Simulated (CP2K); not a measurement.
**C5H6 (cyclopentadiene): PBE/DZVP-MOLOPT-SR-GTH (core potential)**

What is the vertical singlet–triplet gap of C5H6 (cyclopentadiene) at PBE/DZVP-MOLOPT-SR-GTH (core potential)? 

The results are computed with CP2K 2026.2.

1 further run of the same task is left out (set aside as unsound or not needed).

**What was measured.**

From NIST CCCBDB, for the gas: dipole moment 0.42 D.

The results are compared with them further down.

**1. Starting point**

C5H6: 11 atoms, total charge 0, spin state singlet. As SMILES, `C1=CCC=C1`. The shape is that of a PBE0-D4/def2-TZVP optimisation.

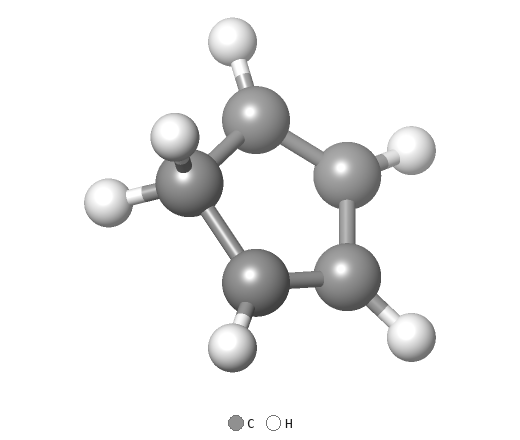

The structure, seen from a chosen angle (carbon grey, hydrogen white).

**2. The energy at PBE/DZVP-MOLOPT-SR-GTH (core potential)**

File run.inp:

```
&GLOBAL
   PROJECT_NAME run
   RUN_TYPE ENERGY
   PRINT_LEVEL MEDIUM
&END GLOBAL

&FORCE_EVAL
   METHOD QS
   &DFT
      BASIS_SET_FILE_NAME BASIS_MOLOPT
      POTENTIAL_FILE_NAME GTH_POTENTIALS
      &QS
         METHOD GPW
         EPS_DEFAULT 1.0E-10
      &END QS
      &MGRID
         CUTOFF 400
         REL_CUTOFF 50
         NGRIDS 4
      &END MGRID
      &POISSON
         PERIODIC NONE
         POISSON_SOLVER MULTIPOLE
      &END POISSON
      &SCF
         SCF_GUESS ATOMIC
         EPS_SCF 1.0E-06
         MAX_SCF 30
         &OT
            MINIMIZER DIIS
            PRECONDITIONER FULL_ALL
         &END OT
         &OUTER_SCF
            EPS_SCF 1.0E-06
            MAX_SCF 10
         &END OUTER_SCF
      &END SCF
      &XC
         &XC_FUNCTIONAL PBE
         &END XC_FUNCTIONAL
      &END XC
      &PRINT
         &MOMENTS
            PERIODIC F
            REFERENCE COM
            MAX_MOMENT 1
         &END MOMENTS
         &MO_CUBES
            NLUMO 5
            NHOMO -1
            WRITE_CUBE F
         &END MO_CUBES
         &HIRSHFELD OFF
         &END HIRSHFELD
      &END PRINT
   &END DFT
   &SUBSYS
      &CELL
         ABC 11.1 9.3 11.2
         PERIODIC NONE
      &END CELL
      &COORD
         SCALED T
         C    0.40450901   0.58211828   0.49637946
         C    0.44621171   0.53693548   0.60241518
         C    0.57450000   0.49175269   0.58879018
         C    0.59971622   0.51786022   0.45970089
         C    0.50013964   0.57026882   0.40748661
         H    0.31454505   0.62137634   0.47828125
         H    0.39690541   0.53274194   0.68560268
         H    0.58796847   0.37862366   0.61345089
         H    0.63486937   0.55389247   0.64684375
         H    0.68545495   0.49687097   0.41732589
         H    0.49084234   0.59952688   0.31439732
      &END COORD
      &KIND C
         BASIS_SET DZVP-MOLOPT-SR-GTH-q4
         POTENTIAL GTH-PBE-q4
      &END KIND
      &KIND H
         BASIS_SET DZVP-MOLOPT-SR-GTH-q1
         POTENTIAL GTH-PBE-q1
      &END KIND
   &END SUBSYS
&END FORCE_EVAL
```

Run with:

```
$ OMP_NUM_THREADS=1 cp2k.psmp run.inp > run.out
```

The log of the run:

```text
CP2K| version string:                                       CP2K version 2026.2
[...]
 GLOBAL| Method name                                                        CP2K
[...]
 GLOBAL| Run type                                                         ENERGY
[...]
 DFT| Spin restricted Kohn-Sham (RKS) calculation                            RKS
 DFT| Multiplicity                                                             1
[...]
 DFT| Charge                                                                   0
[...]
 FUNCTIONAL| PBE:
 QS| Method:                                                                 GPW
[...]
 QS| Density cutoff [a.u.]:                                                200.0
[...]
 QS| Relative density cutoff [a.u.]:                                        25.0
[...]
                             - Atoms:                                         11
[...]
                             - Spherical basis functions:                     95
[...]
 Number of electrons:                                                         26
[...]
     1 OT DIIS     0.15E+00    1.3     0.16410843       -29.0819233564 -2.91E+01
[...]
     4 OT DIIS     0.15E+00    1.4     0.00000084       -31.9627474472 -4.04E-10
  *** SCF run converged in     4 steps ***
[...]
  Overlap energy of the core charge distribution:               0.00000362840915
  Self energy of the core charge distribution:                -75.13788338704239
  Core Hamiltonian energy:                                     23.94735563866981
  Hartree energy:                                              30.09631533086353
  Exchange-correlation energy:                                -10.86853865807677
  Total energy:                                               -31.96274744717667
[...]
                     Mulliken Population Analysis
 #  Atom  Element  Kind  Atomic population                           Net charge
       1     C        1          4.065807                             -0.065807
       2     C        1          4.021188                             -0.021188
       3     C        1          4.232888                             -0.232888
       4     C        1          4.021050                             -0.021050
       5     C        1          4.065861                             -0.065861
       6     H        2          0.947458                              0.052542
       7     H        2          0.947422                              0.052578
       8     H        2          0.901581                              0.098419
       9     H        2          0.901913                              0.098087
      10     H        2          0.947387                              0.052613
      11     H        2          0.947445                              0.052555
 # Total charge                             26.000000                 -0.000000
[...]
  Dipole moment [Debye]
    X=  0.3121232E+00 Y= -0.1861467E+00 Z=  0.3512087E+00  Total=      0.5053900
[...]
 HOMO - LUMO gap [eV] :    3.961619
 ENERGY| Total FORCE_EVAL ( QS ) energy [hartree]            -31.962747447176675
[...]
```

It took 49 s on 1 thread of Arm Neoverse V2, shared host; peak memory 0.89 GiB.

**3. The triplet**

File gas.inp:

```
&GLOBAL
   PROJECT_NAME gas
   RUN_TYPE ENERGY
   PRINT_LEVEL MEDIUM
&END GLOBAL
&FORCE_EVAL
   METHOD QS
   &DFT
      BASIS_SET_FILE_NAME BASIS_MOLOPT
      POTENTIAL_FILE_NAME GTH_POTENTIALS
      MULTIPLICITY 3
      LSD T
      &QS
         METHOD GPW
         EPS_DEFAULT 1.0E-10
      &END QS
      &MGRID
         CUTOFF 400
         REL_CUTOFF 50
         NGRIDS 4
      &END MGRID
      &POISSON
         PERIODIC NONE
         POISSON_SOLVER MULTIPOLE
      &END POISSON
      &SCF
         SCF_GUESS ATOMIC
         EPS_SCF 1.0E-06
         MAX_SCF 50
         &OT
            MINIMIZER DIIS
            PRECONDITIONER FULL_SINGLE_INVERSE
         &END OT
         &OUTER_SCF
            EPS_SCF 1.0E-06
            MAX_SCF 8
         &END OUTER_SCF
      &END SCF
      &XC
         &XC_FUNCTIONAL PBE
         &END XC_FUNCTIONAL
      &END XC
      &PRINT
         &MOMENTS
            PERIODIC F
            REFERENCE COM
            MAX_MOMENT 1
         &END MOMENTS
         &MO_CUBES
            NLUMO 5
            NHOMO -1
            WRITE_CUBE F
         &END MO_CUBES
         &HIRSHFELD OFF
         &END HIRSHFELD
      &END PRINT
   &END DFT
   &SUBSYS
      &CELL
         ABC 11.1 9.3 11.2
         PERIODIC NONE
      &END CELL
      &COORD
         UNIT bohr
         C     -2.2504748     0.8231647    -0.4784787
         C     -1.3757206     0.0291018     1.7657601
         C      1.3152494    -0.7649611     1.4773879
         C      1.8441837    -0.3061356    -1.2547781
         C     -0.2445306     0.6149169    -2.3598900
         H     -4.1375553     1.5131037    -0.8615261
         H     -2.4099677    -0.0445975     3.5264179
         H      1.5977634    -2.7531420     1.9993302
         H      2.5815549     0.3271116     2.7060878
         H      3.6426361    -0.6750102    -2.1516422
         H     -0.4395503     1.1291114    -4.3301184
      &END COORD
      &TOPOLOGY
         &CENTER_COORDINATES
         &END CENTER_COORDINATES
      &END TOPOLOGY
      &KIND C
         BASIS_SET DZVP-MOLOPT-SR-GTH-q4
         POTENTIAL GTH-PBE-q4
      &END KIND
      &KIND H
         BASIS_SET DZVP-MOLOPT-SR-GTH-q1
         POTENTIAL GTH-PBE-q1
      &END KIND
   &END SUBSYS
&END FORCE_EVAL
```

Run with:

```
$ OMP_NUM_THREADS=1 cp2k.psmp -i gas.inp > gas.out 2>&1
```

The log of the run, shortened:

```text
CP2K| version string:                                       CP2K version 2026.2
[...]
 GLOBAL| Method name                                                        CP2K
[...]
 GLOBAL| Run type                                                         ENERGY
[...]
 DFT| Spin unrestricted (spin-polarized) Kohn-Sham calculation               UKS
 DFT| Multiplicity                                                             3
[...]
 DFT| Charge                                                                   0
[...]
 FUNCTIONAL| PBE:
 QS| Method:                                                                 GPW
[...]
 QS| Density cutoff [a.u.]:                                                200.0
[...]
 QS| Relative density cutoff [a.u.]:                                        25.0
[...]
                             - Atoms:                                         11
[...]
                             - Spherical basis functions:                     95
[...]
 Number of electrons:                                                         14
[...]
     1 OT DIIS     0.80E-01    2.1     0.06560754       -29.0443304062 -2.90E+01
[...]
    14 OT DIIS     0.80E-01    2.4     0.00000076       -31.8478210302 -4.91E-10
  *** SCF run converged in    14 steps ***
[...]
  Overlap energy of the core charge distribution:               0.00000362840811
  Self energy of the core charge distribution:                -75.13788338704239
  Core Hamiltonian energy:                                     24.19318245922268
  Hartree energy:                                              30.01691961935962
  Exchange-correlation energy:                                -10.92004335012833
  Total energy:                                               -31.84782103018032
[...]
                     Mulliken Population Analysis
 #  Atom  Element  Kind  Atomic population (alpha,beta) Net charge  Spin moment
       1     C        1         2.163303     1.903888    -0.067191     0.259415
       2     C        1         2.365668     1.638953    -0.004621     0.726715
       3     C        1         2.093846     2.148729    -0.242576    -0.054883
       4     C        1         2.365589     1.638912    -0.004501     0.726676
[...]
  Dipole moment [Debye]
    X=  0.1162457E+00 Y= -0.7270213E-01 Z=  0.1301081E+00  Total=      0.1890153
[...]
 HOMO - LUMO gap [eV] :    2.401489
 ENERGY| Total FORCE_EVAL ( QS ) energy [hartree]            -31.847821030180320
[...]
```

Wall time 2.6 min (1 thread of Arm Neoverse V2, shared host); peak memory 1.1 GiB.

**4. Summary of results**

Level: PBE/DZVP-MOLOPT-SR-GTH (core potential).

```
                                        quantity         value
                           singlet: total energy  -31.96275 Eh
                          singlet: dipole moment        0.51 D
                            singlet: HOMO energy      -5.21 eV
                            singlet: LUMO energy      -1.25 eV
                          singlet: HOMO–LUMO gap       3.96 eV
                           triplet: total energy  -31.84782 Eh
                          triplet: dipole moment        0.19 D
     triplet: HOMO energy (highest over α and β)      -2.08 eV
                                   triplet: ⟨S²⟩         2.006
vertical energy of the triplet above the singlet      3.127 eV
```

At this shape the triplet lies 3.13 eV (302 kJ/mol) above the singlet. At PBE/DZVP-MOLOPT-SR-GTH: Experiment gives 0.42 D for the dipole moment (NIST CCCBDB), so the computed value is 0.09 D (20 %) too high.
